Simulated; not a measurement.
# Relaxation around Se on the P site in BP

Se on the P site in BP, a crystal with space group F4̄3m: charge state −1, in a supercell of 54 atoms whose total spin moment was set to 2 μB. The atoms were relaxed with r²SCAN.

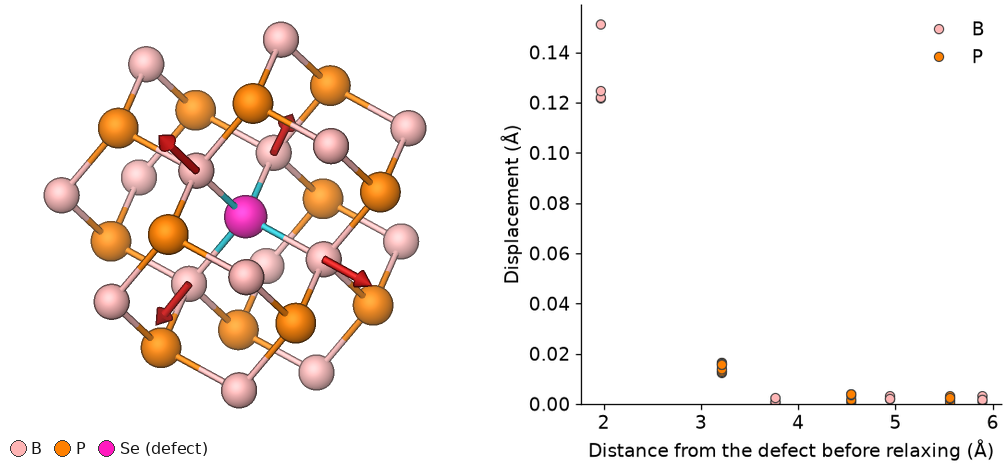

Left: the surroundings of the defect before relaxing, with arrows 10 times as long as the displacements. Right: how far each other atom moves.

The nearest neighbours of the Se atom are four B. Their distance from it grows from 1.96 to 2.09 Å on average. The largest displacement of another atom is 0.15 Å; beyond 4.8 Å, half the shortest distance between a defect and its periodic image, no atom moves by more than 0.01 Å.

Measured cost: 5.1 min on 4 threads of Arm Neoverse V2, shared host (relaxation of atoms, r2SCAN, spin-polarised, B27P26Se, 54 atoms, charge -1, k-mesh 2×2×2, cutoff 500 eV).
